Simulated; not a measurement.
# ZrC: biaxial against axial strain

Aim: for ZrC, map the energy over biaxial and axial strain.

Method: DFT PBEsol, scalar-relativistic, plane waves, PAW.

## Step 1: The structure to begin with

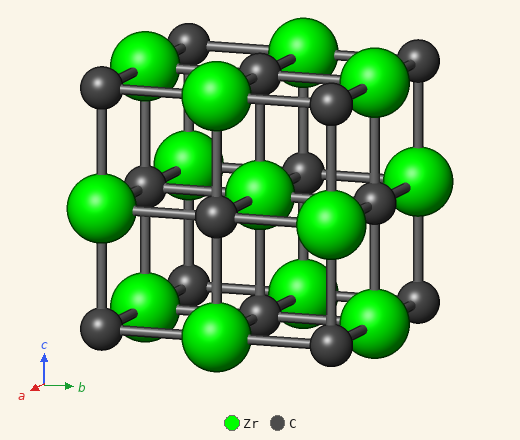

The starting structure, seen slightly off an axis (zirconium green, carbon dark grey). Atoms on the faces are drawn again on the opposite ones. The cell drawn here is the conventional one.

Coordinates:

```
Zr C
1.0
     0.00000    2.35021    2.35021
     2.35021    0.00000    2.35021
     2.35021    2.35021    0.00000
Zr C
1 1
Direct
  0.50000 0.50000 0.50000
  0.00000 0.00000 0.00000
```

The structure comes from the Crystallography Open Database.

## Step 2: Probe: one point at the start

input.yaml

```yaml
crystal:
  lattice:
    - [0.0, 2.35021, 2.35021]
    - [2.35021, 0.0, 2.35021]
    - [2.35021, 2.35021, 0.0]
  atoms:
    - { symbol: Zr, position: [0.5, 0.5, 0.5] }
    - { symbol: C, position: [0.0, 0.0, 0.0] }
basis:
  ecutwfc: 420
kpoints:
  mp_grid: { grid: [6, 6, 6] }
hamiltonian:
  xc: pbesol
scf:
  occupations: { method: gaussian, width: 0.1 }
output:
  forces: true
  stress: true
  eigenvalues: true
```

On the command line:

```bash
> dft run input.yaml --threads 1 --pin off --max-ram 1228MiB --backend cpu --events-out ev --progress --plain --runs-dir out
```

The program printed, shortened:

```text
[...]
SCF converged after 6 iterations
Free energy (F): -4377.155418 eV
[...]
E sigma→0 (E₀):  -4377.155112 eV
Entropy (-TS):   -0.000611 eV (-0.306 meV/atom)
Fermi energy:    14.672354 eV
[...]
--- Forces (eV/Å), atoms counted from 1 ---
  atom   1  Zr     0.00000000    -0.00000000     0.00000000
  atom   2  C     -0.00000000     0.00000000    -0.00000000
[...]
--- Stress (GPa, compression-positive) ---
       -4.466396      -0.000000       0.000000
       -0.000000      -4.466396      -0.000000
        0.000000      -0.000000      -4.466396
  P = ⅓ Tr σ = -4.4664 GPa (-44.664 kbar)
--- Band table (eV; the first three rows and the last of 16) ---
  k-point 0: bands = ["-33.2376", "-10.9776", "-10.9776", "-10.9776", "3.4643", "15.7061", "15.7061", "15.7061", "15.7967", "15.7967", "15.7967", "17.5447"]
[...]
```

Run time: 0.7 s. Hardware: 1 thread of an Arm CPU, shared host; peak memory 0.32 GiB.

The cell is taken as given, not relaxed at this level.

## Step 3: The undisturbed cell

input.yaml, as its differences from that of step 2:

```diff
@@ -11,3 +11,3 @@
 kpoints:
-  mp_grid: { grid: [6, 6, 6] }
+  mp_grid: { grid: [18, 18, 18] }
 hamiltonian:
@@ -15,3 +15,3 @@
 scf:
-  occupations: { method: gaussian, width: 0.1 }
+  occupations: { method: gaussian, width: 0.15 }
 output:
```

On the command line:

```bash
> dft run input.yaml --threads 1 --pin off --max-ram 1228MiB --backend cpu --events-out ev --progress --plain --runs-dir out
```

The program printed, shortened:

```text
Warning: RAYON_NUM_THREADS=1 ignored (pool sized by the plan → 1); use --threads N
[...]
Pseudopotentials: kind: paw
Pseudopotential: Zr, paw, valence charge 12, recommended cutoff 420 eV (normal), Zr.paw
Pseudopotential: C, paw, valence charge 4, recommended cutoff 420 eV (normal), C.paw
Functional definition: PBEsol
[...]
Crystal: 2 atoms, lattice volume = 25.963 Å³
Basis set: ecut = 420 eV, 531 PW (Γ), exchange–correlation on 48×48×48 points (8 copies of the dense FFT grid, shifted against one another)
Bands: 12, of which v1, the nominal top of the filled ones, is band 8 counted from 1 (7 counted from 0)
Symmetry: 48 space group operations
Space group: Fm-3m (ITA 225), of the structure as read, at distance tolerance 3.0e-5 Å
k-points: 195 of 5832
[...]
SCF iter   1: F=—  HF=-4377.173183 eV  |F-HF|=—  |Δ(HF+E_count)|=         —  Δρ=8.67e-3  dr2=2.48e-2  ethr=1.77e-3  ⟨swp⟩=5.0  Hψ=11701  notcnv=0
[...]
SCF iter   6: F=-4377.167107 eV  HF=-4377.167107 eV  |F-HF|=7.55e-11  |Δ(HF+E_count)|=   3.55e-8  Δρ=1.40e-6  dr2=2.28e-10  ethr=5.13e-10  ⟨swp⟩=2.4  Hψ=8645  notcnv=0
[...]
SCF converged after 6 iterations
Free energy (F): -4377.167107 eV
[...]
E sigma→0 (E₀):  -4377.165267 eV
Entropy (-TS):   -0.003680 eV (-1.840 meV/atom)
Fermi energy:    14.747652 eV
[...]
--- Forces (eV/Å), atoms counted from 1 ---
  atom   1  Zr     0.00000000    -0.00000000    -0.00000000
  atom   2  C     -0.00000000     0.00000000    -0.00000000
[...]
--- Stress (GPa, compression-positive) ---
       -4.558426      -0.000000      -0.000000
        0.000000      -4.558426       0.000000
       -0.000000      -0.000000      -4.558426
  P = ⅓ Tr σ = -4.5584 GPa (-45.584 kbar)
--- Band table (eV; the first three rows and the last of 195) ---
  k-point 0: bands = ["-33.2329", "-10.9732", "-10.9732", "-10.9732", "3.4554", "15.6924", "15.6924", "15.6924", "15.7991", "15.7991", "15.7991", "17.5462"]
[...]
```

Run time: 3.1 s. Hardware: 1 thread of an Arm CPU, shared host; peak memory 0.39 GiB.

Reference values: F = -4377.1671 eV; pressure -4.56 GPa; largest force 0.000 eV/Å; gap on the mesh none (metal).

## Step 4: The scan: biaxial against axial strain

The cell is strained by p along both x and y and by q along z, with fractional coordinates fixed.

## Step 5: At p = -0.080, q = -0.080

input.yaml, as its differences from that of step 3:

```diff
@@ -2,5 +2,5 @@
   lattice:
-    - [0.0, 2.35021, 2.35021]
-    - [2.35021, 0.0, 2.35021]
-    - [2.35021, 2.35021, 0.0]
+    - [0.0, 2.1621932, 2.1621932]
+    - [2.1621932, 0.0, 2.1621932]
+    - [2.1621932, 2.1621932, 0.0]
   atoms:
```

On the command line:

```bash
> dft run input.yaml --threads 1 --pin off --max-ram 1228MiB --backend cpu --events-out ev --progress --plain --runs-dir out
```

The program printed, shortened:

```text
Warning: RAYON_NUM_THREADS=1 ignored (pool sized by the plan → 1); use --threads N
[...]
[... 4 set-up lines as earlier in the session ...]
[...]
Crystal: 2 atoms, lattice volume = 20.217 Å³
Basis set: ecut = 420 eV, 411 PW (Γ), exchange–correlation on 48×48×48 points (8 copies of the dense FFT grid, shifted against one another)
Bands: 12, of which v1, the nominal top of the filled ones, is band 8 counted from 1 (7 counted from 0)
[... 1 set-up line as earlier in the session ...]
Space group: Fm-3m (ITA 225), of the structure as read, at distance tolerance 2.7e-5 Å
k-points: 195 of 5832
[...]
SCF iter   1: F=—  HF=-4376.032609 eV  |F-HF|=—  |Δ(HF+E_count)|=         —  Δρ=1.52e-2  dr2=5.51e-2  ethr=1.77e-3  ⟨swp⟩=5.0  Hψ=11835  notcnv=0
[...]
SCF iter   6: F=-4376.017628 eV  HF=-4376.017628 eV  |F-HF|=1.16e-10  |Δ(HF+E_count)|=   8.43e-9  Δρ=2.12e-6  dr2=3.37e-10  ethr=1.75e-10  ⟨swp⟩=2.4  Hψ=8806  notcnv=0
[...]
SCF converged after 6 iterations
Free energy (F): -4376.017628 eV
[...]
E sigma→0 (E₀):  -4376.016418 eV
Entropy (-TS):   -0.002420 eV (-1.210 meV/atom)
Fermi energy:    19.477990 eV
[...]
--- Forces (eV/Å), atoms counted from 1 ---
  atom   1  Zr     0.00000000     0.00000000     0.00000000
  atom   2  C     -0.00000000    -0.00000000     0.00000000
[...]
--- Stress (GPa, compression-positive) ---
       85.748539       0.000000       0.000000
       -0.000000      85.748539       0.000000
       -0.000000       0.000000      85.748539
  P = ⅓ Tr σ = 85.7485 GPa (857.485 kbar)
--- Band table (eV; the first three rows and the last of 195) ---
  k-point 0: bands = ["-27.7218", "-5.1514", "-5.1514", "-5.1514", "7.4156", "20.4202", "20.4202", "20.4202", "20.4698", "20.4698", "20.4698", "22.9446"]
[...]
```

It took 2.8 s on 1 thread of an Arm CPU, shared host; peak memory 0.38 GiB.

## Step 6: Point p = -0.080, q = 0.000

input.yaml, as its differences from that of step 5:

```diff
@@ -2,4 +2,4 @@
   lattice:
-    - [0.0, 2.1621932, 2.1621932]
-    - [2.1621932, 0.0, 2.1621932]
+    - [0.0, 2.1621932, 2.35021]
+    - [2.1621932, 0.0, 2.35021]
     - [2.1621932, 2.1621932, 0.0]
```

On the command line:

```bash
> dft run input.yaml --threads 1 --pin off --max-ram 1228MiB --backend cpu --events-out ev --progress --plain --runs-dir out
```

The program printed, shortened:

```text
Warning: RAYON_NUM_THREADS=1 ignored (pool sized by the plan → 1); use --threads N
[...]
[... 4 set-up lines as earlier in the session ...]
[...]
Crystal: 2 atoms, lattice volume = 21.975 Å³
Basis set: ecut = 420 eV, 443 PW (Γ), exchange–correlation on 48×48×48 points (8 copies of the dense FFT grid, shifted against one another)
Bands: 12, of which v1, the nominal top of the filled ones, is band 8 counted from 1 (7 counted from 0)
Symmetry: 16 space group operations
Space group: I4/mmm (ITA 139), of the structure as read, at distance tolerance 2.8e-5 Å
k-points: 480 of 5832
[...]
SCF iter   1: F=—  HF=-4376.531404 eV  |F-HF|=—  |Δ(HF+E_count)|=         —  Δρ=1.29e-2  dr2=4.48e-2  ethr=1.77e-3  ⟨swp⟩=5.0  Hψ=29066  notcnv=0
[...]
the search or the solves at the SCF's close seem to have found levels that the self-consistency loop had missed (the run counts 1). By its estimate they hold under 1e-12 electrons; where the run keeps them, the occupations were computed again with them
[...]
SCF converged after 6 iterations
Free energy (F): -4376.519838 eV
[...]
E sigma→0 (E₀):  -4376.518373 eV
Entropy (-TS):   -0.002931 eV (-1.466 meV/atom)
Fermi energy:    17.820614 eV
[...]
--- Forces (eV/Å), atoms counted from 1 ---
  atom   1  Zr     0.00000000    -0.00000000     0.00000000
  atom   2  C     -0.00000000     0.00000000     0.00000000
[...]
--- Stress (GPa, compression-positive) ---
       68.305083       0.000000       0.000000
        0.000000      68.305083       0.000000
        0.000000       0.000000      14.183204
  P = ⅓ Tr σ = 50.2645 GPa (502.645 kbar)
--- Band table (eV; the first three rows and the last of 480) ---
  k-point 0: bands = ["-29.6113", "-7.2047", "-7.1899", "-7.1899", "5.9403", "18.1745", "18.3233", "18.9633", "18.9633", "19.2128", "19.2128", "20.1011"]
[...]
```

Wall time 8.2 s (1 thread of an Arm CPU, shared host); peak memory 0.47 GiB.

## Step 7: Point p = -0.080, q = 0.080

input.yaml, as its differences from that of step 6:

```diff
@@ -2,4 +2,4 @@
   lattice:
-    - [0.0, 2.1621932, 2.35021]
-    - [2.1621932, 0.0, 2.35021]
+    - [0.0, 2.1621932, 2.5382268]
+    - [2.1621932, 0.0, 2.5382268]
     - [2.1621932, 2.1621932, 0.0]
```

On the command line:

```bash
> dft run input.yaml --threads 1 --pin off --max-ram 1228MiB --backend cpu --events-out ev --progress --plain --runs-dir out
```

The program printed, shortened:

```text
[...]
SCF converged after 6 iterations
Free energy (F): -4376.470163 eV
[...]
E sigma→0 (E₀):  -4376.468837 eV
Entropy (-TS):   -0.002653 eV (-1.327 meV/atom)
Fermi energy:    16.421339 eV
[...]
--- Forces (eV/Å), atoms counted from 1 ---
  atom   1  Zr     0.00000000     0.00000000     0.00000000
  atom   2  C     -0.00000000     0.00000000     0.00000000
[...]
--- Stress (GPa, compression-positive) ---
       56.584015       0.000000       0.000000
        0.000000      56.584015       0.000000
        0.000000       0.000000     -18.568325
  P = ⅓ Tr σ = 31.5332 GPa (315.332 kbar)
--- Band table (eV; the first three rows and the last of 480) ---
  k-point 0: bands = ["-31.2450", "-9.0363", "-8.8890", "-8.8890", "4.7158", "16.2973", "16.6895", "17.4366", "17.6240", "17.6240", "18.1458", "18.1458"]
[...]
```

Run time: 8.7 s. Hardware: 1 thread of an Arm CPU, shared host; peak memory 0.47 GiB.

## Step 8: At p = 0.000, q = -0.080

input.yaml, as its differences from that of step 7:

```diff
@@ -2,5 +2,5 @@
   lattice:
-    - [0.0, 2.1621932, 2.5382268]
-    - [2.1621932, 0.0, 2.5382268]
-    - [2.1621932, 2.1621932, 0.0]
+    - [0.0, 2.35021, 2.1621932]
+    - [2.35021, 0.0, 2.1621932]
+    - [2.35021, 2.35021, 0.0]
   atoms:
```

On the command line:

```bash
> dft run input.yaml --threads 1 --pin off --max-ram 1228MiB --backend cpu --events-out ev --progress --plain --runs-dir out
```

The program printed, shortened:

```text
[...]
SCF converged after 6 iterations
Free energy (F): -4376.909447 eV
[...]
E sigma→0 (E₀):  -4376.908028 eV
Entropy (-TS):   -0.002838 eV (-1.419 meV/atom)
Fermi energy:    16.221125 eV
[...]
--- Forces (eV/Å), atoms counted from 1 ---
  atom   1  Zr     0.00000000    -0.00000000    -0.00000000
  atom   2  C     -0.00000000     0.00000000    -0.00000000
[...]
--- Stress (GPa, compression-positive) ---
        4.750172       0.000000       0.000000
        0.000000       4.750172       0.000000
        0.000000       0.000000      51.558587
  P = ⅓ Tr σ = 20.3530 GPa (203.530 kbar)
--- Band table (eV; the first three rows and the last of 480) ---
  k-point 0: bands = ["-31.4485", "-9.1577", "-9.1223", "-9.1223", "4.6243", "16.9655", "16.9655", "17.0094", "17.0094", "17.6042", "17.9100", "18.7159"]
[...]
```

Run time: 6.7 s. Hardware: 1 thread of an Arm CPU, shared host; peak memory 0.47 GiB.

## Step 9: Point p = 0.000, q = 0.080

input.yaml, as its differences from that of step 8:

```diff
@@ -2,4 +2,4 @@
   lattice:
-    - [0.0, 2.35021, 2.1621932]
-    - [2.35021, 0.0, 2.1621932]
+    - [0.0, 2.35021, 2.5382268]
+    - [2.35021, 0.0, 2.5382268]
     - [2.35021, 2.35021, 0.0]
```

On the command line:

```bash
> dft run input.yaml --threads 1 --pin off --max-ram 1228MiB --backend cpu --events-out ev --progress --plain --runs-dir out
```

The program printed, shortened:

```text
[...]
SCF converged after 6 iterations
Free energy (F): -4376.931786 eV
[...]
E sigma→0 (E₀):  -4376.929971 eV
Entropy (-TS):   -0.003629 eV (-1.815 meV/atom)
Fermi energy:    13.514590 eV
[...]
--- Forces (eV/Å), atoms counted from 1 ---
  atom   1  Zr     0.00000000     0.00000000     0.00000000
  atom   2  C     -0.00000000    -0.00000000     0.00000000
[...]
--- Stress (GPa, compression-positive) ---
      -11.124468       0.000000       0.000000
        0.000000     -11.124468       0.000000
        0.000000       0.000000     -27.812776
  P = ⅓ Tr σ = -16.6872 GPa (-166.872 kbar)
--- Band table (eV; the first three rows and the last of 480) ---
  k-point 0: bands = ["-34.7611", "-12.6121", "-12.5143", "-12.5143", "2.4732", "14.0792", "14.2330", "14.5171", "14.5171", "14.7791", "14.7791", "15.4012"]
[...]
```

Run time: 7.2 s. Hardware: 1 thread of an Arm CPU, shared host; peak memory 0.48 GiB.

## Step 10: At p = 0.080, q = -0.080

input.yaml, as its differences from that of step 9:

```diff
@@ -2,5 +2,5 @@
   lattice:
-    - [0.0, 2.35021, 2.5382268]
-    - [2.35021, 0.0, 2.5382268]
-    - [2.35021, 2.35021, 0.0]
+    - [0.0, 2.5382268, 2.1621932]
+    - [2.5382268, 0.0, 2.1621932]
+    - [2.5382268, 2.5382268, 0.0]
   atoms:
```

On the command line:

```bash
> dft run input.yaml --threads 1 --pin off --max-ram 1228MiB --backend cpu --events-out ev --progress --plain --runs-dir out
```

The program printed, shortened:

```text
[...]
SCF converged after 6 iterations
Free energy (F): -4376.562155 eV
[...]
E sigma→0 (E₀):  -4376.560119 eV
Entropy (-TS):   -0.004072 eV (-2.036 meV/atom)
Fermi energy:    13.653938 eV
[...]
--- Forces (eV/Å), atoms counted from 1 ---
  atom   1  Zr     0.00000000    -0.00000000    -0.00000000
  atom   2  C     -0.00000000     0.00000000     0.00000000
[...]
--- Stress (GPa, compression-positive) ---
      -26.840580       0.000000      -0.000000
        0.000000     -26.840580      -0.000000
       -0.000000      -0.000000      29.500010
  P = ⅓ Tr σ = -8.0604 GPa (-80.604 kbar)
--- Band table (eV; the first three rows and the last of 480) ---
  k-point 0: bands = ["-34.5554", "-12.3775", "-12.3775", "-12.3580", "2.5246", "14.2644", "14.2644", "14.2992", "14.2992", "15.1442", "15.3751", "15.5579"]
[...]
```

It took 7 s on 1 thread of an Arm CPU, shared host; peak memory 0.48 GiB.

## Step 11: p = 0.080, q = 0.000

input.yaml, as its differences from that of step 10:

```diff
@@ -2,4 +2,4 @@
   lattice:
-    - [0.0, 2.5382268, 2.1621932]
-    - [2.5382268, 0.0, 2.1621932]
+    - [0.0, 2.5382268, 2.35021]
+    - [2.5382268, 0.0, 2.35021]
     - [2.5382268, 2.5382268, 0.0]
```

On the command line:

```bash
> dft run input.yaml --threads 1 --pin off --max-ram 1228MiB --backend cpu --events-out ev --progress --plain --runs-dir out
```

The program printed, shortened:

```text
Warning: RAYON_NUM_THREADS=1 ignored (pool sized by the plan → 1); use --threads N
[...]
[... 4 set-up lines as earlier in the session ...]
[...]
Crystal: 2 atoms, lattice volume = 30.283 Å³
Basis set: ecut = 420 eV, 583 PW (Γ), exchange–correlation on 48×48×48 points (8 copies of the dense FFT grid, shifted against one another)
Bands: 12, of which v1, the nominal top of the filled ones, is band 8 counted from 1 (7 counted from 0)
[... 1 set-up line as earlier in the session ...]
Space group: I4/mmm (ITA 139), of the structure as read, at distance tolerance 3.1e-5 Å
k-points: 480 of 5832
[...]
SCF iter   1: F=—  HF=-4376.614892 eV  |F-HF|=—  |Δ(HF+E_count)|=         —  Δρ=9.27e-3  dr2=3.63e-2  ethr=1.77e-3  ⟨swp⟩=5.0  Hψ=28728  notcnv=0
[...]
SCF iter   6: F=-4376.606170 eV  HF=-4376.606170 eV  |F-HF|=3.87e-10  |Δ(HF+E_count)|=   1.83e-8  Δρ=2.62e-6  dr2=1.27e-9  ethr=3.93e-10  ⟨swp⟩=2.1  Hψ=20659  notcnv=0
[...]
SCF converged after 6 iterations
Free energy (F): -4376.606170 eV
[...]
E sigma→0 (E₀):  -4376.604303 eV
Entropy (-TS):   -0.003734 eV (-1.867 meV/atom)
Fermi energy:    12.339877 eV
[...]
--- Forces (eV/Å), atoms counted from 1 ---
  atom   1  Zr     0.00000000    -0.00000000     0.00000000
  atom   2  C     -0.00000000     0.00000000     0.00000000
[...]
--- Stress (GPa, compression-positive) ---
      -31.685206       0.000000       0.000000
        0.000000     -31.685206       0.000000
        0.000000       0.000000     -17.398514
  P = ⅓ Tr σ = -26.9230 GPa (-269.230 kbar)
--- Band table (eV; the first three rows and the last of 480) ---
  k-point 0: bands = ["-36.2444", "-14.0816", "-14.0816", "-14.0040", "1.5848", "13.1253", "13.1253", "13.1404", "13.1404", "13.3979", "13.7256", "14.3214"]
[...]
```

Wall time 7.7 s (1 thread of an Arm CPU, shared host); peak memory 0.49 GiB.

## Step 12: Point p = 0.080, q = 0.080

input.yaml, as its differences from that of step 11:

```diff
@@ -2,4 +2,4 @@
   lattice:
-    - [0.0, 2.5382268, 2.35021]
-    - [2.5382268, 0.0, 2.35021]
+    - [0.0, 2.5382268, 2.5382268]
+    - [2.5382268, 0.0, 2.5382268]
     - [2.5382268, 2.5382268, 0.0]
```

On the command line:

```bash
> dft run input.yaml --threads 1 --pin off --max-ram 1228MiB --backend cpu --events-out ev --progress --plain --runs-dir out
```

The program printed, shortened:

```text
Warning: RAYON_NUM_THREADS=1 ignored (pool sized by the plan → 1); use --threads N
[...]
[... 4 set-up lines as earlier in the session ...]
[...]
Crystal: 2 atoms, lattice volume = 32.706 Å³
Basis set: ecut = 420 eV, 609 PW (Γ), exchange–correlation on 48×48×48 points (8 copies of the dense FFT grid, shifted against one another)
Bands: 12, of which v1, the nominal top of the filled ones, is band 8 counted from 1 (7 counted from 0)
[... 1 set-up line as earlier in the session ...]
Space group: Fm-3m (ITA 225), of the structure as read, at distance tolerance 3.2e-5 Å
k-points: 195 of 5832
[...]
SCF iter   1: F=—  HF=-4376.191741 eV  |F-HF|=—  |Δ(HF+E_count)|=         —  Δρ=9.67e-3  dr2=4.55e-2  ethr=1.77e-3  ⟨swp⟩=4.9  Hψ=11593  notcnv=0
[...]
the search or the solves at the SCF's close seem to have found levels that the self-consistency loop had missed (the run counts 1). By its estimate they hold under 1e-12 electrons; where the run keeps them, the occupations were computed again with them
[...]
SCF converged after 6 iterations
Free energy (F): -4376.181030 eV
[...]
E sigma→0 (E₀):  -4376.179159 eV
Entropy (-TS):   -0.003742 eV (-1.871 meV/atom)
Fermi energy:    11.227934 eV
[...]
--- Forces (eV/Å), atoms counted from 1 ---
  atom   1  Zr     0.00000000    -0.00000000     0.00000000
  atom   2  C     -0.00000000     0.00000000    -0.00000000
[...]
--- Stress (GPa, compression-positive) ---
      -35.368654      -0.000000       0.000000
       -0.000000     -35.368654      -0.000000
        0.000000      -0.000000     -35.368654
  P = ⅓ Tr σ = -35.3687 GPa (-353.687 kbar)
--- Band table (eV; the first three rows and the last of 195) ---
  k-point 0: bands = ["-37.6839", "-15.5026", "-15.5026", "-15.5026", "0.7849", "12.0969", "12.0969", "12.0969", "12.1382", "12.1382", "12.1382", "13.3663"]
[...]
```

Run time: 4.3 s. Hardware: 1 thread of an Arm CPU, shared host; peak memory 0.4 GiB.

## Step 13: At p = -0.080, q = -0.040

input.yaml, as its differences from that of step 12:

```diff
@@ -2,5 +2,5 @@
   lattice:
-    - [0.0, 2.5382268, 2.5382268]
-    - [2.5382268, 0.0, 2.5382268]
-    - [2.5382268, 2.5382268, 0.0]
+    - [0.0, 2.1621932, 2.2562016]
+    - [2.1621932, 0.0, 2.2562016]
+    - [2.1621932, 2.1621932, 0.0]
   atoms:
```

On the command line:

```bash
> dft run input.yaml --threads 1 --pin off --max-ram 1228MiB --backend cpu --events-out ev --progress --plain --runs-dir out
```

The program printed, shortened:

```text
Warning: RAYON_NUM_THREADS=1 ignored (pool sized by the plan → 1); use --threads N
[...]
[... 4 set-up lines as earlier in the session ...]
[...]
Crystal: 2 atoms, lattice volume = 21.096 Å³
Basis set: ecut = 420 eV, 411 PW (Γ), exchange–correlation on 48×48×48 points (8 copies of the dense FFT grid, shifted against one another)
Bands: 12, of which v1, the nominal top of the filled ones, is band 8 counted from 1 (7 counted from 0)
[... 2 set-up lines as earlier in the session ...]
k-points: 480 of 5832
[...]
SCF iter   1: F=—  HF=-4376.378965 eV  |F-HF|=—  |Δ(HF+E_count)|=         —  Δρ=1.38e-2  dr2=4.85e-2  ethr=1.77e-3  ⟨swp⟩=5.0  Hψ=29110  notcnv=0
[...]
the search or the solves at the SCF's close seem to have found levels that the self-consistency loop had missed (the run counts 1). By its estimate they hold under 1e-12 electrons; where the run keeps them, the occupations were computed again with them
[...]
SCF converged after 6 iterations
Free energy (F): -4376.366081 eV
[...]
E sigma→0 (E₀):  -4376.364680 eV
Entropy (-TS):   -0.002800 eV (-1.400 meV/atom)
Fermi energy:    18.603369 eV
[...]
--- Forces (eV/Å), atoms counted from 1 ---
  atom   1  Zr     0.00000000     0.00000000     0.00000000
  atom   2  C     -0.00000000     0.00000000     0.00000000
[...]
--- Stress (GPa, compression-positive) ---
       76.195392       0.000000       0.000000
        0.000000      76.195392       0.000000
        0.000000       0.000000      43.705115
  P = ⅓ Tr σ = 65.3653 GPa (653.653 kbar)
--- Band table (eV; the first three rows and the last of 480) ---
  k-point 0: bands = ["-28.6999", "-6.2186", "-6.2186", "-6.2007", "6.6409", "19.2612", "19.2974", "19.6790", "19.6790", "19.8139", "19.8139", "21.5374"]
[...]
```

Run time: 8 s. Hardware: 1 thread of an Arm CPU, shared host; peak memory 0.46 GiB.

(Continued in part 2 of 2.)
